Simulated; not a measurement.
# Tl_Li-Te_F (+1) in a 54-atom cell of LiF (Fm-3m), part 2 of 2

One charge state (+1) of a complex in LiF (Fm-3m), run in a cell of 54 host atoms with 1 Li and 1 F taken out and 1 Tl and 1 Te put in.

Plane-wave PAW DFT, PBEsol; relaxation and single points of a defect supercell at fixed charge in a uniform background.

So far: Starting point; Relaxing the atoms, PBEsol.

### Step 3. Levels and charges at this geometry

Level of this step: plane-wave PAW DFT, PBEsol; single point of a charged defect supercell on the structure relaxed with PBEsol; PAW set soft_1.

Defect states can disperse in a cell of this size, so the energy is taken again at a 2×2×2 shifted mesh, on the relaxed structure. This run also reports how far each state near the gap is spread.

The sampling is now a 2×2×2 shifted mesh.

Input file qp1.point/input.yaml:

```yaml
crystal:
  checkpoint: "../qp1.relax.run"
  host: checkpoint
total_charge: 1
basis:
  ecutwfc: 420
  xc_grid: 2
hamiltonian:
  xc: pbesol
  pseudopotentials: { kind: paw, paw: { folder: soft_1 }, xc_functional: pbe }
kpoints:
  mp_grid: { grid: [2, 2, 2], shift: [0.5, 0.5, 0.5] }
scf:
  occupations: { method: fermi_dirac, width: 0.01 }
  max_iter: 100
output:
  forces: true
  eigenvalues: true
  charged_corrections:
    epsilon: 2.09
    static_epsilon: 9.46
    defect_position: [0.583333, 0.583333, 0.416667]
  eigenstates: { localisation: true }
  populations: true
  band_densities: [{ bands: [v1, v1] }, { bands: [c1, c1] }]
  write_density: true
  write_potential: true
  volumetric_format: npy
checkpoint:
  read: "../qp1.relax.run"
  write: "../qp1.point.run"
  compress: false
  write_wavefunctions: false
  write_every: 100000
```

Run with:

```sh
> dft run input.yaml --threads 4 --pin off --max-ram 7536MiB --backend cpu --events-out ev --progress --plain --runs-dir out
```

Numbers of over 12 decimals in the logs are rounded to 6 here.

Output:

```text
[...]
crystal.checkpoint: the structure is that of <dir>, a `relax` run, at its step 16: its result, under pbesol at a charge of 1 e; 54 atoms read, 0 with a starting moment; crystal.structure_sha256 for this input is
[...]
Crystal: 54 atoms, lattice volume = 434.138 Å³
Basis set: ecut = 420 eV, 8441 PW (Γ), exchange–correlation on 120×120×120 points (8 copies of the dense FFT grid, shifted against one another)
Bands: 198, of which v1, the nominal top of the filled ones, is band 144 counted from 1 (143 counted from 0)
Symmetry: 1 space group operations
[...]
k-points: 4 of 8 (time reversal used)
[...]
iter 1 solved again at ethr=1.91e-6 eV; its pass at ethr=3.10e-3 eV (dr2=5.51e-3 eV) is discarded
[...]
SCF iter   6: F=-44365.814146 eV  HF=-44365.814146 eV  |F-HF|=1.25e-8  |Δ(HF+E_count)|=   3.85e-8  Δρ=1.79e-6  dr2=1.88e-8  ethr=3.47e-11  ⟨swp⟩=23.0  Hψ=7404  notcnv=0
SCF 1 converged in 6 iterations: F = -44365.814146 eV  dr2 = 1.88e-8
[...]
SCF converged after 6 iterations
Free energy (F): -44365.814146 eV
[...]
Internal energy: -44365.814146 eV  (E = F + TS)
E sigma→0 (E₀):  -44365.814146 eV
Fermi energy:    7.167336 eV
[...]
--- Forces (eV/Å), atoms counted from 1 ---
  atom   1  Li     0.00193146     0.00979290     0.01602865
  atom   2  F     -0.00026528    -0.01392068    -0.00670034
  [... 23 atoms left out ...]
  atom  26  F     -0.01014435    -0.01610216    -0.00371205
  [... 1 atom left out ...]
  atom  28  Te    -0.03202320    -0.09233090    -0.07837218
  [... 3 atoms left out ...]
  atom  32  F      0.01194543     0.02843117     0.16845936
  atom  33  Li     0.00500033     0.02604067    -0.00055191
  atom  34  F     -0.01925553     0.00075024    -0.00084343
  atom  35  Li     0.00525866     0.00717605     0.00673470
  [... 8 atoms left out ...]
  atom  44  F      0.02611450     0.03979079     0.07870154
  atom  45  Li     0.01659701     0.00237716    -0.00651528
  atom  46  F     -0.00323852    -0.04316528     0.00112021
  [... 4 atoms left out ...]
  atom  51  Tl    -0.00244705    -0.02184499    -0.08014514
  [... 3 atoms left out ...]
  max |Σ_I F_I| component: 7.31e-5 eV/Å
--- Charged-cell corrections in eV (Makov–Payne, q = +1.000 e, ε = 2.090 of the electrons, 9.460 with the ions) ---
[...]
E_corr1          = +1.314032  (monopole, q²α_M/2εL)
  F Makov-Payne    = n/a  (the rows are of the electrons' constant alone; dft place-levels tells what screens the charge)
[...]
--- Band table (eV) ---
[...]
[... further k-points left out ...]
--- Löwdin populations: 54 sites ---
  site symbol       q [e]
     0     Li      2.2135
     1      F      7.7174
  [... 23 atoms left out ...]
    25      F      7.7146
  [... 1 atom left out ...]
    27     Te     16.0895
  [... 3 atoms left out ...]
    31      F      7.6164
    32     Li      2.2243
    33      F      7.6450
    34     Li      2.2437
  [... 8 atoms left out ...]
    43      F      7.6391
    44     Li      2.2439
    45      F      7.6689
  [... 4 atoms left out ...]
    50     Tl     12.5304
  [... 3 atoms left out ...]
  spilling = 0.005663 (of n_electrons = 288.000000)
--- Band densities, each state counted as filled ---
  window                                       electrons  max residual (eV)  cut levels
  bands: [v1, v1]                               2.000000             2.7e-9           0
  bands: [c1, c1]                               2.000000             3.6e-4           0
```

Elapsed: 32 s, on 4 threads of Arm Neoverse V1, shared host; peak memory 1.9 GiB; 2 min of CPU time.

Reading the cycles: dr2 is the Hartree energy of the density residual (eV), the measure of convergence; HF is the Harris–Foulkes estimate of the energy, which meets the free energy F at convergence.

Under PBEsol at a 2×2×2 shifted mesh the largest force component on this structure is 0.17 eV/Å, so it isn't at rest in these settings.

From eigenstates.tsv, first k-point; energies on the run's zero. The participation number counts the atoms that a state is spread over, of 54; bands count from 0.

```tsv
spin	band	energy (eV)	occupation	participation	largest share on	share
both	138	2.517	2.00	10.2	F30	0.20
both	139	2.534	2.00	12.0	F40	0.22
both	140	2.600	2.00	5.6	F40	0.33
both	141	4.745	2.00	8.2	Tl51	0.23
both	142	5.858	2.00	4.0	Te28	0.48
both	143	6.251	2.00	4.0	Te28	0.47
both	144	8.083	0.00	6.9	Te28	0.25
both	145	11.136	0.00	11.7	Tl51	0.24
both	146	11.210	0.00	10.9	Tl51	0.25
both	147	12.448	0.00	48.4	F6	0.03
both	148	13.053	0.00	39.3	Te28	0.05
```

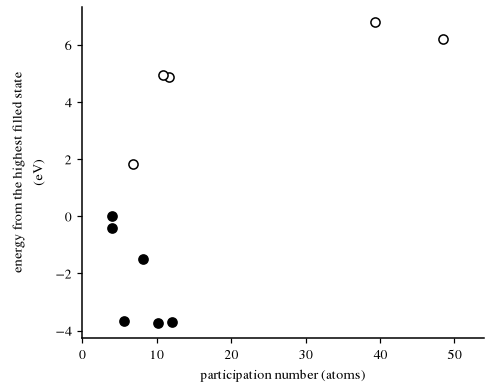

States next to the filling edge at the first k-point: energy against spread. Filled marks are occupied, open marks empty.

Under PBEsol at the first k-point of a 2×2×2 shifted mesh, the highest filled state is spread over 4 of 54 atoms, and the lowest empty one, 1.83 eV above it, is spread over 7 of 54 atoms.

Valence electrons by atom (Löwdin), nearest atoms first, with the excess over far atoms of the same element, which can also hold differences between inequivalent host sites (the log counts sites from 0):

```tsv
atom	distance from the centre (Å)	electrons	excess
Tl51	1.16	12.530	-
Te28	1.41	16.089	-
Li33	2.32	2.224	0.009
Li35	2.50	2.244	0.028
F32	2.50	7.616	-0.097
F34	2.52	7.645	-0.069
Li45	2.52	2.244	0.028
F44	2.55	7.639	-0.075
```

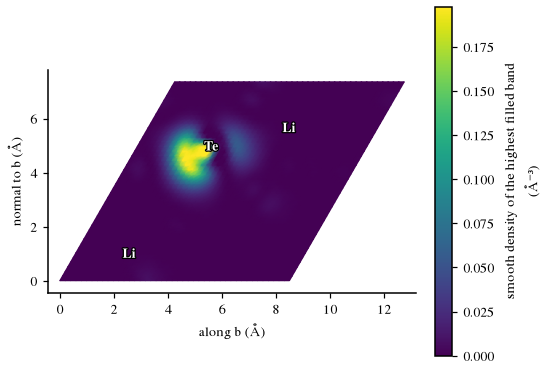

Smooth density of the highest filled band in the bc plane at fractional x = 0.583, through the centre, with atoms of Te and Li within 0.45 Å of it.

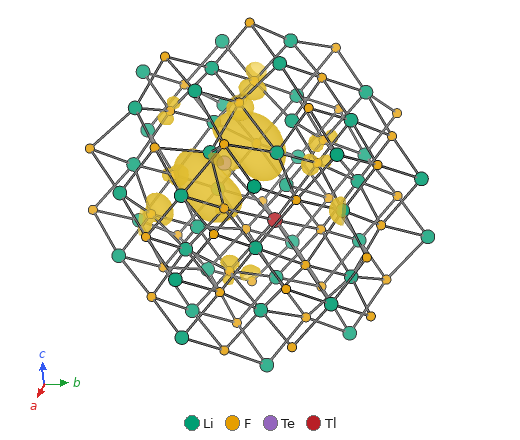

Surface of smooth density of the highest filled band = 0.038 Å⁻³, which holds about 70 % of the integral of its size. Atoms within 5.5 Å of the centre are drawn.

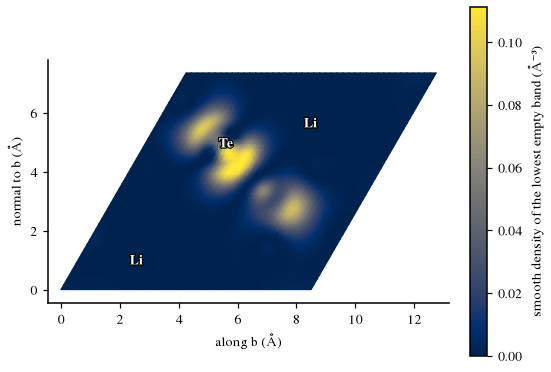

Smooth density of the lowest empty band in the bc plane at fractional x = 0.583, through the centre, with atoms of Te and Li within 0.45 Å of it.

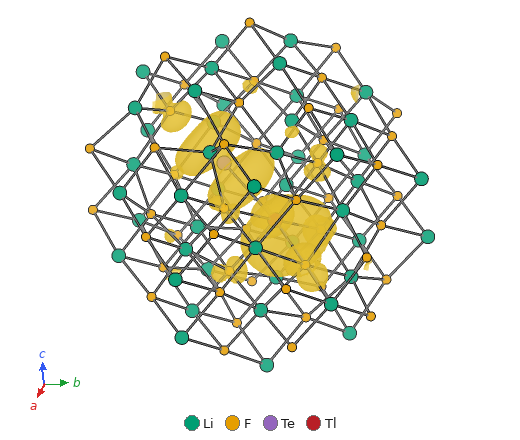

Surface of smooth density of the lowest empty band = 0.026 Å⁻³, which holds about 70 % of the integral of its size. Atoms within 5.5 Å of the centre are drawn.

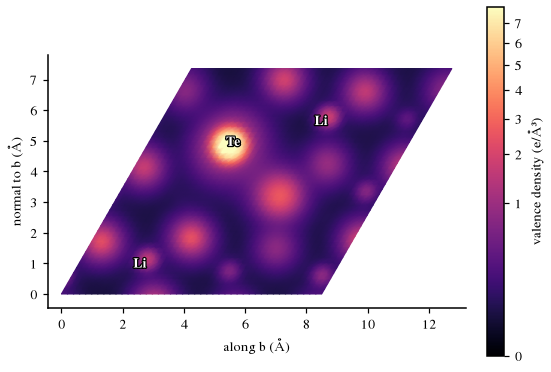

Valence density in the bc plane at fractional x = 0.583, through the centre, with atoms of Te and Li within 0.45 Å of it. It is the smooth field of the valence electrons, not physical close to the nuclei. The colour scale is stretched toward low values.

### Step 4. Results

* charge: +1
* total moment: none, the run has no spin polarisation
* energy gained in the first finished relaxation of this state as set up: 11.41 eV, from the randomly displaced start
* largest displacement from the ideal sites: 1.38 Å
* atoms nearest to the centre: Tl 1.16, Te 1.41, Li 2.32, Li 2.50, F 2.50, F 2.52, Li 2.52, F 2.55 Å
* highest filled state at the first k-point: spread over 4 of 54 atoms
* lowest empty state at the first k-point: 1.83 eV above it, spread over 7 of 54 atoms

In words: At charge +1 the cell relaxes by 11.41 eV from its start (a figure that depends in part on that start) in its first finished relaxation; after the last one (PBEsol) atoms stand up to 1.38 Å from the ideal sites; at the first k-point the highest filled state is spread over 4 of 54 atoms and the lowest empty one lies 1.83 eV above it. The energy fell by 11.412 eV from the randomly displaced start; against the sites as typed, Li47 ends farthest off, by 1.38 Å, once the mean shift is taken out. Limits: the images are only 8.5 Å apart; PBEsol makes the gap too small and tends to spread out bound carriers; spin–orbit coupling, which can matter with heavy atoms, is left out; force components of up to 0.17 eV/Å remain in a run at the final settings.

[Logs are printed without paths, hosts, clocks, repeated set-up lines and the standing remarks that a program may print on its own settings, such as how far it seeks lower states.]

[Hosts, paths, dates, database ids (printed as entryN), source tags and the programs' standing remarks are cut or masked in the printed files.]

[A defect's name tells the site on which it was built; relaxed atoms can leave that site.]

[For some hosts the program warned that the k-mesh of the response run may be too coarse for force constants and the static dielectric constant; such warnings are not shown here.]
